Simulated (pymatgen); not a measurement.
# Diffraction lines of PbF₂

PbF₂ is cubic, space group Fm3̄m (No. 225). The X-ray powder pattern was calculated from the crystal structure from 0° to 120° for Cu Kα radiation (1.5418 Å) (kinematic theory, neutral, spherical atoms, the atoms at rest). Lines under 0.5 % of the strongest are left out.

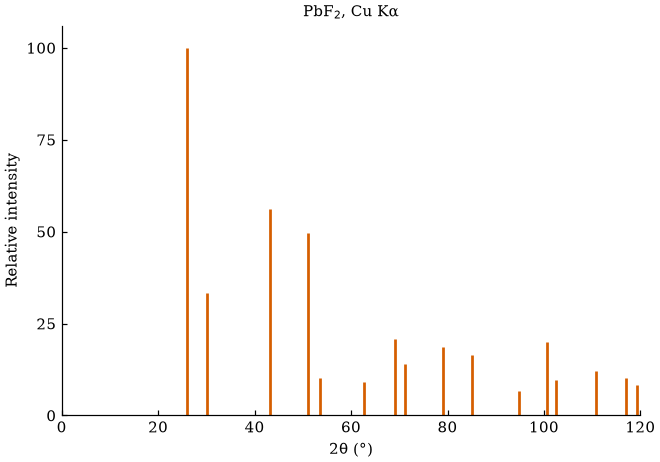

**The line at 51.11° is (311). How long is the edge of the cubic cell?** a = d√11 = 1.787 × 3.317 = 5.93 Å.

**Which spacing of lattice planes gives the strongest line?** d = λ / (2 sin θ) = 1.5418 / (2 × sin 13.020°) = 3.422 Å; the planes are (111).

**Where would the line at 51.11° stand with Co Kα radiation (1.79026 Å)?** The spacing stays at 1.787 Å, so sin θ = 1.79026 / (2 × 1.787) = 0.5009 and 2θ = 60.1°.

Measured cost: 3.2 s on 1 thread of Arm Neoverse N1, shared host (pymatgen, X-ray powder pattern, PbF2).
